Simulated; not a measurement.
## Run report: ZnS, dielectric-response calculation

The run: dielectric-response calculation of ZnS (F-43m, 2 atoms in the cell). Method and program: DFT PBE, scalar-relativistic, plane waves, PAW, no spin polarisation.

The structure derives from an entry of the Crystallography Open Database. Figures and captions count atoms from 1; the log counts them from 0 in places.

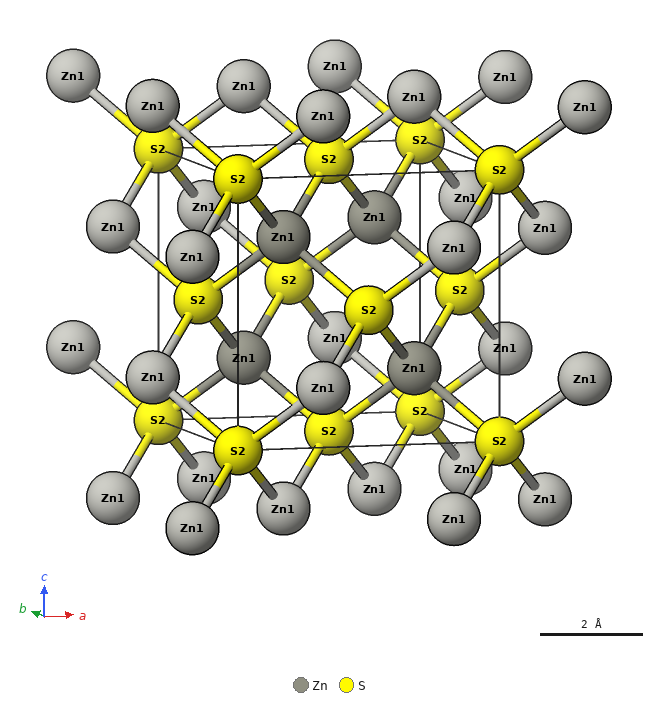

*The structure as given in the input (ball-and-stick view of the cell 4 times as large as that of the calculation, set on its symmetry axes, seen slightly off an axis; neighbours outside the cell are drawn fainter; atoms are numbered from 1 in the order of the input).*

**The input**
```yaml
crystal:
  lattice:
    - [0.0, 2.702, 2.702]
    - [2.702, 0.0, 2.702]
    - [2.702, 2.702, 0.0]
  atoms:
    - { symbol: Zn, position: [0.25, 0.25, 0.25] }
    - { symbol: S, position: [0.0, 0.0, 0.0] }
basis:
  ecutwfc: 420
  ecutrho_ratio: 4
kpoints:
  mp_grid: { grid: [8, 8, 8] }
hamiltonian:
  xc: pbe
scf:
  occupations: { method: fixed }
output:
  forces: true
  stress: false
  eigenvalues: true
dielectric:
  field_mesh: kpoints
```

Launched with:
```bash
dft run input.yaml --threads 4 --pin off --max-ram 10240MiB --backend cpu --events-out ev --progress --plain --runs-dir out
```

**What the program printed**
```
Engine: dft, x86_64-unknown-linux-gnu
Pseudopotentials: kind: paw
Pseudopotential: Zn, paw, valence charge 12, recommended cutoff 420 eV (normal), Zn.paw
Pseudopotential: S, paw, valence charge 6, recommended cutoff 420 eV (normal), S.paw
Functional definition: PBE
  parameter kappa = 0.804
  parameter beta = 0.06672455060314922
  exchange = pbe_x(kappa = kappa, mu = beta*pi^2/3)
  correlation = pbe_c(beta = beta)
Crystal: 2 atoms, lattice volume = 39.454 Å³
Basis set: ecut = 420 eV, 749 PW (Γ), exchange–correlation on 54×54×54 points (8 copies of the dense FFT grid, shifted against one another)
Bands: 13, of which v1, the nominal top of the filled ones, is band 9 counted from 1 (8 counted from 0)
Symmetry: 24 space group operations
k-points: 95 of 512 (irreducible under 4 space group operations, time reversal used)
Non-local potential: Zn, projectors of the file, l = 0: 2, l = 1: 2, l = 2: 3, l = 3: 1
Non-local potential: S, projectors of the file, l = 0: 2, l = 1: 2, l = 2: 2
PAW form: soft (Blöchl's): semilocal exchange-correlation on the pseudo side does not see the compensation charge
PAW one-centre angular grid: Zn, 590 points (default); XC on 64 Gauss nodes
PAW one-centre angular grid: S, 110 points (default); XC on 64 Gauss nodes
Initial density: superposition of atomic densities (neutral atoms: chi_scale 0, normalization atom), corrected by the library's trained network
Initial wavefunctions: pseudopotential atomic-orbital guess
Functional: x = pbe(κ = 0.804, μ = 0.2195149727645171), c = pbe(β = 0.06672455060314922)
SCF iter   1: F=—  HF=-4222.729752 eV  |F-HF|=—  |Δ(HF+E_count)|=         —  Δρ=5.92e-4  dr2=1.80e-4  ethr=1.77e-3  ⟨swp⟩=4.9  Hψ=6555  notcnv=0  defer=176
preconditioner: auto → none  [insulator: Δε(μ)=2.102 eV  Ē_g=12.204 eV  n_scr=14 (ndim 8)  ℏωp=25.1 eV  f_vac=0.026  ε∞_Penn≈5.2]
SCF iter   2: F=—  HF=-4222.729843 eV  |F-HF|=—  |Δ(HF+E_count)|=   9.05e-5  Δρ=4.94e-4  dr2=4.47e-5  ethr=1.00e-6  ⟨swp⟩=2.3  Hψ=3108  notcnv=0  defer=180
SCF iter   3: F=—  HF=-4222.729867 eV  |F-HF|=—  |Δ(HF+E_count)|=   2.36e-5  Δρ=1.52e-4  dr2=6.27e-6  ethr=2.48e-7  ⟨swp⟩=2.0  Hψ=2006  notcnv=0  defer=174
SCF iter   4: F=—  HF=-4222.729874 eV  |F-HF|=—  |Δ(HF+E_count)|=   7.67e-6  Δρ=6.65e-5  dr2=8.59e-7  ethr=3.48e-8  ⟨swp⟩=2.0  Hψ=1995  notcnv=0
SCF iter   5: F=—  HF=-4222.729877 eV  |F-HF|=—  |Δ(HF+E_count)|=   2.50e-6  Δρ=2.99e-5  dr2=2.58e-7  ethr=4.77e-9  ⟨swp⟩=2.0  Hψ=2090  notcnv=0
SCF iter   6: F=—  HF=-4222.729877 eV  |F-HF|=—  |Δ(HF+E_count)|=   3.90e-7  Δρ=3.40e-6  dr2=2.08e-9  ethr=1.43e-9  ⟨swp⟩=2.9  Hψ=2090  notcnv=0
SCF iter   7: F=-4222.729877 eV  HF=-4222.729877 eV  |F-HF|=4.73e-11  |Δ(HF+E_count)|=   8.80e-9  Δρ=5.14e-7  dr2=8.40e-11  ethr=1.00e-12  ⟨swp⟩=4.6  Hψ=7192  notcnv=0
SCF 1 converged in 7 iterations: F = -4222.729877 eV  dr2 = 8.40e-11
  greatest PAW one-centre occupation: 0.983 electrons in one spin orbital (limit 2), on the Zn atom at site 0 (counted from 0), in its partial waves of l = 2
```

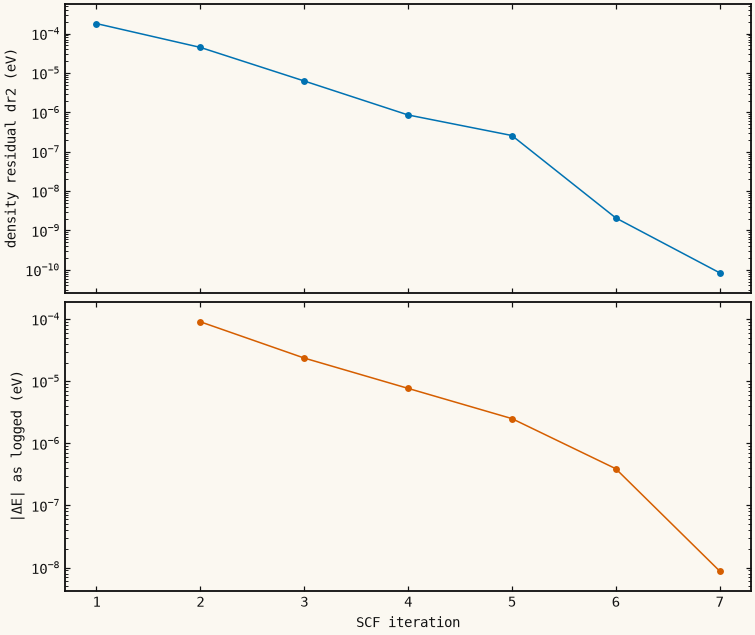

*Convergence of the self-consistent field: density residual dr2 and size of the energy change against the SCF iteration.*

The residual falls at every step.

```
DFPT response loops at Γ: preconditioner auto → none (the input reference at scf.mixing.eps_inf says where Resta's filter doesn't serve); β = 0.50; Broyden in place of MSR1
WARN: field response: the 8×8×8 k-mesh looks too coarse for the field response at k = (0.0000, 0.0000, 0.0000), direct gap 2.109 eV: take ε∞, Z* and everything formed from them as unconverged in the mesh. The response there varies over an interband length of 2.37 Å as this mesh's differences read it, which a coarse mesh reads short; the mesh's real-space period, 30.6 Å, is under 14 times that, 33.1 Å: field_mesh: auto, beside no phonons.dynamical_quadrupoles, solves it inside a basis that this mesh spans and, under method: fd, where it gets none, on a denser mesh; else type a denser kpoints.mp_grid, and compare
SCF converged after 7 iterations
Free energy (F): -4222.729877 eV
Harris-Foulkes:  -4222.729877 eV  (|F-HF|=4.73e-11)
Internal energy: -4222.729877 eV  (E = F + TS)
E sigma→0 (E₀):  -4222.729877 eV
Fermi energy:    5.786927 eV
--- Per-component energies (eV) ---
  E_band       = 5.106203
  E_kinetic    = 238.366160
  E_local      = -2040.910392  (includes V_loc(G=0)·N_el)
  E_nonlocal   = 642.718010
  E_hartree    = 853.403322
  E_xc         = -234.430540
  E_vxc        = -139.592522  (∫ρ·V_xc dr)
  E_paw        = -2428.496782  (= ΣΔE_a)
  E_vpaw       = -402.281181  (= ΣTr[D̂ρ^β])
  E_aug_tail   = -0.000361  (compensation charges beyond the density's cutoff)
  E_ewald      = -1253.379294
  E_smearing   = -0.000000  (= −TS)
  E_closure    = 0.000000  (closes the sum)
  Σ components = -4222.729877   (vs F -4222.729877, Δ=0.00e0)
--- Forces (eV/Å), atoms counted from 1 ---
  atom   1  Zn    -0.00000000     0.00000000    -0.00000000
  atom   2  S     -0.00000000    -0.00000000     0.00000000
  max |Σ_I F_I| component: 1.02e-17 eV/Å
--- Band table (eV; the first three rows and the last of 95) ---
  k-point 0: bands = ["-7.3561", "-0.5481", "-0.5481", "-0.5481", "-0.0477", "-0.0477", "5.7869", "5.7869", "5.7869", "7.8962", "12.1563", "12.1563", "12.1563"]
  k-point 1: bands = ["-7.2392", "-0.5470", "-0.5271", "-0.5271", "-0.0494", "-0.0494", "4.6734", "5.6395", "5.6395", "8.7155", "12.0651", "12.4084", "12.4084"]
  k-point 2: bands = ["-6.9340", "-0.4998", "-0.4810", "-0.4810", "-0.0462", "-0.0462", "2.9561", "5.3183", "5.3183", "9.2576", "12.7045", "12.7768", "12.7768"]
  k-point 94: bands = ["-6.1094", "-0.4152", "-0.2654", "-0.1074", "-0.0854", "0.3519", "1.1988", "3.0384", "3.0748", "11.4755", "11.8100", "13.6385", "13.9794"]
--- Dielectric response (ions clamped): 1 representative field direction + reference, on 95 of 512 k-points (Σ response iterations 7) ---
  k mesh reduced under 4 symmetry operations, with k and −k counted as one. Each operation leaves every solved perturbation unchanged. A smaller set is not considered because the run solves the response to a homogeneous field
  ε∞ (high-frequency dielectric tensor):
        5.890414     0.000000     0.000000
       -0.000000     5.890414     0.000000
        0.000000    -0.000000     5.890414
  Born effective charges Z* (e; rows j = field, columns β = displacement):
    site 0:
         1.99499    0.00000   -0.00000
        -0.00000    1.99499   -0.00000
        -0.00000   -0.00000    1.99499
    site 1:
        -1.99499   -0.00000    0.00000
         0.00000   -1.99499    0.00000
         0.00000    0.00000   -1.99499
  Z* charge neutrality: 1.389e-5 e pre-enforcement
  k-mesh period / interband length: 30.6 Å / 2.37 Å = 12.92 at k = (0.0000, 0.0000, 0.0000), direct gap 2.109 eV — UNDER 14: by this measure the k-mesh is too coarse for the response
```

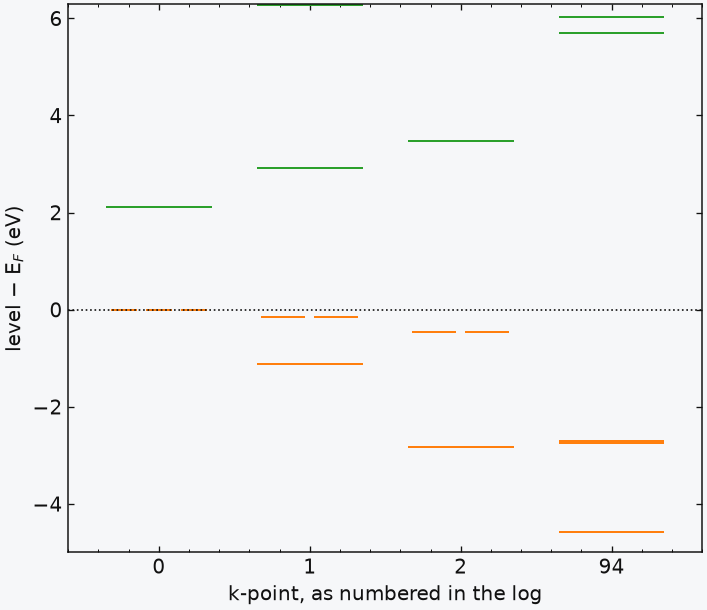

*Kohn–Sham levels near the Fermi level (dotted) at the few k-points that the log prints; levels within 0.02 eV of each other stand side by side.*

Among these points the highest filled and lowest empty levels are 2.11 eV apart, which is the gap on the mesh.

**Key numbers**

```tsv
quantity	value
outcome	converged
space group (tolerance 0.01 Å)	F-43m (216)
electrons treated	18
free energy	−4222.7299 eV
Fermi energy	5.787 eV
gap on the k-point mesh	2.11 eV
largest force (length of the vector)	under 0.001 eV/Å
ε∞ (xx, yy, zz)	5.89, 5.89, 5.89
Born charges (mean of the diagonal)	Zn1 (2.00 e); S2 (−2.00 e)
hardware	4 threads of AMD EPYC (Zen 3), 189 GiB of memory available, shared host
wall time	16 s (CPU time 39 s)
peak memory	0.47 GiB
```

**Remarks**

The program warns: the k-point mesh is coarse for the field response.
